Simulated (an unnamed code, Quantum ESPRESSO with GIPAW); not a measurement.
# YSF: relaxing the structure ahead of an NMR calculation, part 2 of 2

Shieldings are sensitive to bond lengths. How much do they change when the atoms of YSF are relaxed?

DFT, LDA, plane-wave PAW (pslibrary 1.0.0 recipes), relaxation.

So far. Step 2 (A first single point): The largest force, 0.18 eV/Å, shows that the atoms would still move at this level, mesh and basis. At -6.4 GPa the cell is away from the equilibrium volume of this level: left free, it would shrink.

## 3. Relaxation

The atoms that the input leaves free are moved downhill until their forces fall under the threshold; the cell stays fixed.

Contents of relax.in:

```
&control
  calculation = 'relax'
  prefix = 'x'
  outdir = './tmp/'
  pseudo_dir = './'
  nstep = 50
  forc_conv_thr = 6.0d-04
  etot_conv_thr = 1.0d-05
/
&system
  ibrav = 0
  nat = 6
  ntyp = 3
  ecutwfc = 50
  ecutrho = 330
  nbnd = 24
/
&electrons
  conv_thr = 1.0d-08
  mixing_beta = 0.7
  electron_maxstep = 100
/
&ions
/
ATOMIC_SPECIES
  Y 88.906 Y.lda-spn-kjpaw_psl.1.0.0-gipaw.UPF
  S 32.060 S.lda-n-kjpaw_psl.1.0.0-gipaw.UPF
  F 18.998 F.lda-n-kjpaw_psl.1.0.0-gipaw.UPF
CELL_PARAMETERS angstrom
  3.77298504 0.00000000 0.00000000
  0.00000000 3.77298504 0.00000000
  0.00000000 0.00000000 6.82666712
ATOMIC_POSITIONS crystal
  Y 0.50000000 0.00000000 0.77277198
  Y 0.00000000 0.50000000 0.22722802
  S 0.50000000 0.00000000 0.35443281
  S 0.00000000 0.50000000 0.64556719
  F 0.50000000 0.50000000 0.00000000
  F 0.00000000 0.00000000 0.00000000
K_POINTS automatic
  8 8 5 0 0 0
```

The run is started by

```bash
$ mpirun -np 4 pw.x -nk 4 -in relax.in > relax.out
```

The program printed:

```text
using ibrav=0 with symmetry is DISCOURAGED, use correct ibrav instead

     bravais-lattice index     =            0
     lattice parameter (alat)  =       7.1299  a.u.
     unit-cell volume          =     655.8062 (a.u.)^3
     number of atoms/cell      =            6
     number of atomic types    =            3
     number of electrons       =        48.00
     number of Kohn-Sham states=           24
     kinetic-energy cutoff     =      50.0000  Ry
     charge density cutoff     =     330.0000  Ry
     scf convergence threshold =      1.0E-08
     mixing beta               =       0.7000
     number of iterations used =            8  plain     mixing
     energy convergence thresh.=      1.0E-05
     force convergence thresh. =      6.0E-04
     Exchange-correlation= SLA-PZ-NOGX-NOGC
                           (   1   1   0   0   0   0   0)
     nstep                     =           50

     celldm(1)=   7.129908  celldm(2)=   0.000000  celldm(3)=   0.000000
     celldm(4)=   0.000000  celldm(5)=   0.000000  celldm(6)=   0.000000

     crystal axes: (cart. coord. in units of alat)
               a(1) = (   1.000000   0.000000   0.000000 )
               a(2) = (   0.000000   1.000000   0.000000 )
               a(3) = (   0.000000   0.000000   1.809354 )

     reciprocal axes: (cart. coord. in units 2 pi/alat)
               b(1) = (  1.000000  0.000000  0.000000 )
               b(2) = (  0.000000  1.000000  0.000000 )
               b(3) = (  0.000000  0.000000  0.552683 )

     PseudoPot. # 1 for Y  read from file:
     ./Y.lda-spn-kjpaw_psl.1.0.0-gipaw.UPF

     PseudoPot. # 2 for S  read from file:
     ./S.lda-n-kjpaw_psl.1.0.0-gipaw.UPF

     PseudoPot. # 3 for F  read from file:
     ./F.lda-n-kjpaw_psl.1.0.0-gipaw.UPF

     atomic species   valence    mass     pseudopotential
     Y                11.00    88.90600     Y ( 1.00)
     S                 6.00    32.06000     S ( 1.00)
     F                 7.00    18.99800     F ( 1.00)

     16 Sym. Ops., with inversion, found ( 8 have fractional translation)

   Cartesian axes

     site n.     atom                  positions (alat units)
         1        Y      tau(   1) = (   0.5000000   0.0000000   1.3982184  )
         2        Y      tau(   2) = (   0.0000000   0.5000000   0.4111360  )
         3        S      tau(   3) = (   0.5000000   0.0000000   0.6412946  )
         4        S      tau(   4) = (   0.0000000   0.5000000   1.1680598  )
         5        F      tau(   5) = (   0.5000000   0.5000000   0.0000000  )
         6        F      tau(   6) = (   0.0000000   0.0000000   0.0000000  )

     number of k points=    45
                       cart. coord. in units 2pi/alat
        k(    1) = (   0.0000000   0.0000000   0.0000000), wk =   0.0062500
        k(    2) = (   0.0000000   0.0000000   0.1105367), wk =   0.0125000
        k(    3) = (   0.0000000   0.0000000   0.2210733), wk =   0.0125000
        k(    4) = (   0.0000000   0.1250000   0.0000000), wk =   0.0250000
        k(    5) = (   0.0000000   0.1250000   0.1105367), wk =   0.0500000
        k(    6) = (   0.0000000   0.1250000   0.2210733), wk =   0.0500000
        k(    7) = (   0.0000000   0.2500000   0.0000000), wk =   0.0250000
        k(    8) = (   0.0000000   0.2500000   0.1105367), wk =   0.0500000
        k(    9) = (   0.0000000   0.2500000   0.2210733), wk =   0.0500000
        k(   10) = (   0.0000000   0.3750000   0.0000000), wk =   0.0250000
[...]
k(   41) = (   0.3750000  -0.5000000   0.1105367), wk =   0.0500000
        k(   42) = (   0.3750000  -0.5000000   0.2210733), wk =   0.0500000
        k(   43) = (  -0.5000000  -0.5000000   0.0000000), wk =   0.0062500
        k(   44) = (  -0.5000000  -0.5000000   0.1105367), wk =   0.0125000
        k(   45) = (  -0.5000000  -0.5000000   0.2210733), wk =   0.0125000

     Dense  grid:    66467 G-vectors     FFT dimensions: (  48,  48,  75)

     Smooth grid:    31255 G-vectors     FFT dimensions: (  36,  36,  60)

     Check: negative core charge=   -0.000002

     Initial potential from superposition of free atoms

     starting charge      47.9931, renormalised to      48.0000
     Starting wfcs are   42 randomized atomic wfcs

     Self-consistent Calculation

     iteration #  1     ecut=    50.00 Ry     beta= 0.70
     Davidson diagonalization with overlap
     ethr =  1.00E-02,  avg # of iterations =  1.0

     total energy              =    -794.76498739 Ry
     estimated scf accuracy    <       0.48483602 Ry

     iteration #  2     ecut=    50.00 Ry     beta= 0.70
     Davidson diagonalization with overlap
     ethr =  1.01E-03,  avg # of iterations =  4.8

     total energy              =    -794.90530287 Ry
     estimated scf accuracy    <       0.49662510 Ry

     iteration #  3     ecut=    50.00 Ry     beta= 0.70
     Davidson diagonalization with overlap
     ethr =  1.01E-03,  avg # of iterations =  2.4

     total energy              =    -794.99369465 Ry
     estimated scf accuracy    <       0.01057338 Ry

     iteration #  4     ecut=    50.00 Ry     beta= 0.70
     Davidson diagonalization with overlap
     ethr =  2.20E-05,  avg # of iterations =  5.5

     total energy              =    -795.00310008 Ry
     estimated scf accuracy    <       0.00934766 Ry

[...]
Diagonalizing with lowered threshold

[...]
End of self-consistent calculation
     [one-electron energies left out]

!    total energy              =    -795.00384672 Ry
     total all-electron energy =    -15516.775040 Ry
[...]
The total energy is the sum of the following terms:
     one-electron contribution =     -74.89376069 Ry
     hartree contribution      =      65.90512480 Ry
     xc contribution           =     -64.87575352 Ry
     ewald contribution        =    -226.52202478 Ry
     one-center paw contrib.   =    -494.61743252 Ry

     convergence has been achieved in   7 iterations

     Forces acting on atoms (cartesian axes, Ry/au):

[...]
Total force =     0.004234     Total SCF correction =     0.000102
     Energy error            =      6.5E-05 Ry
     Gradient error          =      2.7E-03 Ry/Bohr

     number of scf cycles    =   3
     number of bfgs steps    =   2

     energy             old  =    -795.0037813796 Ry
     energy             new  =    -795.0038467151 Ry

     CASE: energy            _new < energy            _old

     new trust radius        =       0.0096344641 bohr
     new conv_thr            =       0.0000000004 Ry

ATOMIC_POSITIONS (crystal)
[...]
XML data file
     NEW-OLD atomic charge density approx. for the potential

     Check: negative core charge=   -0.000002

     Self-consistent Calculation

[...]
Threshold (ethr) on eigenvalues was too large:
     Diagonalizing with lowered threshold

[...]
total energy              =    -795.00387702 Ry
[...]
total energy              =    -795.00387702 Ry
[...]
iteration #  9     ecut=    50.00 Ry     beta= 0.70
[...]
End of self-consistent calculation
     [one-electron energies left out]

!    total energy              =    -795.00387702 Ry
     total all-electron energy =    -15516.775070 Ry
     estimated scf accuracy    <          4.5E-11 Ry

     The total energy is the sum of the following terms:
     one-electron contribution =     -75.25868058 Ry
     hartree contribution      =      66.07602707 Ry
     xc contribution           =     -64.87622555 Ry
     ewald contribution        =    -226.32792406 Ry
     one-center paw contrib.   =    -494.61707391 Ry

     convergence has been achieved in   9 iterations

     Forces acting on atoms (cartesian axes, Ry/au):

[...]
Total force =     0.000547     Total SCF correction =     0.000030
     Energy error            =      3.0E-05 Ry
     Gradient error          =      3.2E-04 Ry/Bohr

     number of scf cycles    =   4
     number of bfgs steps    =   3

     energy             old  =    -795.0038467151 Ry
     energy             new  =    -795.0038770235 Ry

     CASE: energy            _new < energy            _old

     new trust radius        =       0.0003185240 bohr
     new conv_thr            =            1.0E-10 Ry

ATOMIC_POSITIONS (crystal)
[...]
XML data file
     NEW-OLD atomic charge density approx. for the potential

     Check: negative core charge=   -0.000002

     Self-consistent Calculation

     iteration #  1     ecut=    50.00 Ry     beta= 0.70
     Davidson diagonalization with overlap
     ethr =  1.00E-06,  avg # of iterations =  2.0

     Threshold (ethr) on eigenvalues was too large:
     Diagonalizing with lowered threshold

     Davidson diagonalization with overlap
     ethr =  1.19E-10,  avg # of iterations =  5.4

     total energy              =    -795.00387729 Ry
     estimated scf accuracy    <       0.00000001 Ry

     iteration #  2     ecut=    50.00 Ry     beta= 0.70
     Davidson diagonalization with overlap
     ethr =  2.33E-11,  avg # of iterations =  3.4

     total energy              =    -795.00387729 Ry
     estimated scf accuracy    <          1.9E-09 Ry

     iteration #  3     ecut=    50.00 Ry     beta= 0.70
     Davidson diagonalization with overlap
     ethr =  3.86E-12,  avg # of iterations =  2.4

     total energy              =    -795.00387729 Ry
     estimated scf accuracy    <          1.7E-10 Ry

     iteration #  4     ecut=    50.00 Ry     beta= 0.70
     Davidson diagonalization with overlap
     ethr =  3.61E-13,  avg # of iterations =  3.1

     End of self-consistent calculation
     [one-electron energies left out]

!    total energy              =    -795.00387729 Ry
     total all-electron energy =    -15516.775071 Ry
     estimated scf accuracy    <          2.8E-11 Ry

     The total energy is the sum of the following terms:
     one-electron contribution =     -75.23898220 Ry
     hartree contribution      =      66.06655947 Ry
     xc contribution           =     -64.87618819 Ry
     ewald contribution        =    -226.33818936 Ry
     one-center paw contrib.   =    -494.61707701 Ry

     convergence has been achieved in   4 iterations

     Forces acting on atoms (cartesian axes, Ry/au):

[...]
atom    2 type  1   force =     0.00000000    0.00000000    0.00013034
     atom    3 type  2   force =     0.00000000    0.00000000    0.00028009
     atom    4 type  2   force =     0.00000000    0.00000000   -0.00028009
     atom    5 type  3   force =     0.00000000    0.00000000    0.00000000
     atom    6 type  3   force =     0.00000000    0.00000000    0.00000000

     Total force =     0.000437     Total SCF correction =     0.000007
     Energy error            =      2.6E-07 Ry
     Gradient error          =      2.8E-04 Ry/Bohr

     bfgs converged in   5 scf cycles and   4 bfgs steps
     (criteria: energy <  1.0E-05 Ry, force <  6.0E-04 Ry/Bohr)

     End of BFGS Geometry Optimization

     Final energy             =    -795.0038772883 Ry

     File ./tmp/x.bfgs deleted, as requested
Begin final coordinates

ATOMIC_POSITIONS (crystal)
[...]
Y                0.0000000000        0.5000000000        0.2254061319
S                0.5000000000        0.0000000000        0.3552840680
S                0.0000000000        0.5000000000        0.6447159320
F                0.5000000000        0.5000000000        0.0000000000
F                0.0000000000        0.0000000000       -0.0000000000
End final coordinates

     XML data file, charge density, pseudopotentials, collected wavefunctions

   JOB DONE.
```

Relaxation path:

```csv
step,energy less that of the first step (eV),largest force (eV/Å)
1,0.0000,0.1737
2,-0.0013,0.1238
3,-0.0022,0.0686
4,-0.0026,0.0082
5,-0.0026,0.0072
```

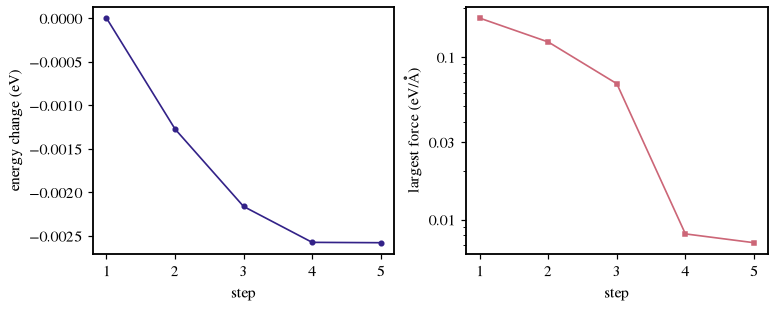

Energy and largest force along the relaxation.

The atoms that moved most (Å):

```csv
atom,dx,dy,dz,length
Y2,0.000,0.000,-0.012,0.012
Y1,0.000,0.000,0.012,0.012
S3,0.000,0.000,0.006,0.006
S4,0.000,0.000,-0.006,0.006
```

Final coordinates:

```
CELL_PARAMETERS angstrom
3.77299 0.00000 0.00000
0.00000 3.77299 0.00000
0.00000 0.00000 6.82667
ATOMIC_POSITIONS crystal
Y 0.50000 0.00000 0.77459
Y 0.00000 0.50000 0.22541
S 0.50000 0.00000 0.35528
S 0.00000 0.50000 0.64472
F 0.50000 0.50000 0.00000
F 0.00000 0.00000 0.00000
```

The relaxation ends 0.4 meV an atom lower, with a largest force of 0.0072 eV/Å.

## 4. Shieldings on the relaxed structure

The current that a uniform magnetic field induces gives the shielding at each nucleus.

pw.x and gipaw.x (a patched development version of Quantum ESPRESSO), LDA, 55 Ry, mesh 9×9×5.

Contents of nmr.in:

```
&inputgipaw
  job = 'nmr'
  prefix = 'x'
  tmp_dir = './tmp/'
  restart_mode = 'from_scratch'
  verbosity = 'low'
  q_gipaw = 0.01
  spline_ps = .true.
  conv_threshold = 1.0d-14
  use_nmr_macroscopic_shape = .false.
  pawproj(1) = .true.
  pawproj(2) = .true.
  pawproj(3) = .true.
/
```

The run is started by

```bash
$ mpirun -np 4 gipaw.x -in nmr.in > nmr.out
```

The program printed:

```text
[banner, memory and clock lines left out]
[a note of our patched build left out]

     Parallelizing q-star over 1 images

     IMPORTANT: XC functional enforced from input :
     Exchange-correlation= PZ
                           (   1   1   0   0   0   0   0)
     Any further DFT definition will be discarded
     Please, verify this is what you really want

     Check: negative core charge=   -0.000002
[...]
projs nearly linearly dependent: l=0  n1,n2= 1, 2  s=  0.99279408
[...]
alpha_pv=     83.7379 eV

     spline_ps is .false., expect some extrapolation errors

     q-space interpolation up to    66.00 Rydberg

     GIPAW job: nmr
     NMR macroscopic correction: no
[...]
Computing the magnetic susceptibility     isolve=0    ethr=  0.1000E-13
     Starting from scratch
     k-point #    1 of    45      pool #  1
[...]
End of magnetic susceptibility calculation

     f-sum rule (1st term):
           -49.6985          0.0000          0.0000
[...]
Atom  5  F   pos: (  0.500000  0.500000  0.000000)  para_lq sigma:        -316.92
[...]
Atom  6  F   pos: (  0.000000  0.000000  0.000000)  para_lq sigma:        -316.92
[...]
Total NMR chemical shifts in ppm: ---------------------------------------
     (adopting the Simpson convention for anisotropy and asymmetry)-----------

     Atom  1  Y   pos: (  0.500000  0.000000  1.401515)  Total sigma:        2259.81
[...]
Y       1    anisotropy:   -273.24    eta:    0.0000
[...]
Atom  2  Y   pos: (  0.000000  0.500000  0.407840)  Total sigma:        2259.81
[...]
Atom  3  S   pos: (  0.500000  0.000000  0.642835)  Total sigma:         258.31
[...]
S       3    anisotropy:   -298.41    eta:    0.0000
[...]
Atom  4  S   pos: (  0.000000  0.500000  1.166520)  Total sigma:         258.31
[...]
Atom  5  F   pos: (  0.500000  0.500000  0.000000)  Total sigma:         206.91
[...]
F       5    anisotropy:     61.34    eta:    0.0000
[...]
Atom  6  F   pos: (  0.000000  0.000000  0.000000)  Total sigma:         206.91
[...]
```

Before and after:

```csv
site,atom no.,mean bond before (Å),after (Å),σ_iso before (ppm),after (ppm)
Y,1,2.650,2.650,2262.5,2259.8
S,3,2.816,2.822,258.8,258.3
F,5,2.442,2.434,205.9,206.9
```

## 5. What came out

- σ_iso of Y: 2259.8 ppm
- σ_iso of S: 258.3 ppm
- σ_iso of F: 206.9 ppm

The largest change of shielding is -2.7 ppm, on Y. The largest move of an atom is 0.012 Å in the cell's frame. The scalar-relativistic files are used with non-relativistic response operators, which weighs most on the heavy atoms' own shieldings. This build of gipaw.x prints that it is not audited and that its numbers are no references by themselves. The session's other runs are not shown; 0 of its 15 runs failed.

[Banner, clock, file and message-heading lines were taken out of the pw.x and gipaw.x logs.]

[Logs are printed without paths, hosts, clocks, repeated set-up lines and the standing remarks that a program may print on its own settings, such as how far it seeks lower states.]

[Hosts, paths, dates, database ids (printed as entryN), source tags and the programs' standing remarks are cut or masked in the printed files.]

[This study's Quantum ESPRESSO runs used a patched development version (8.0dev).]
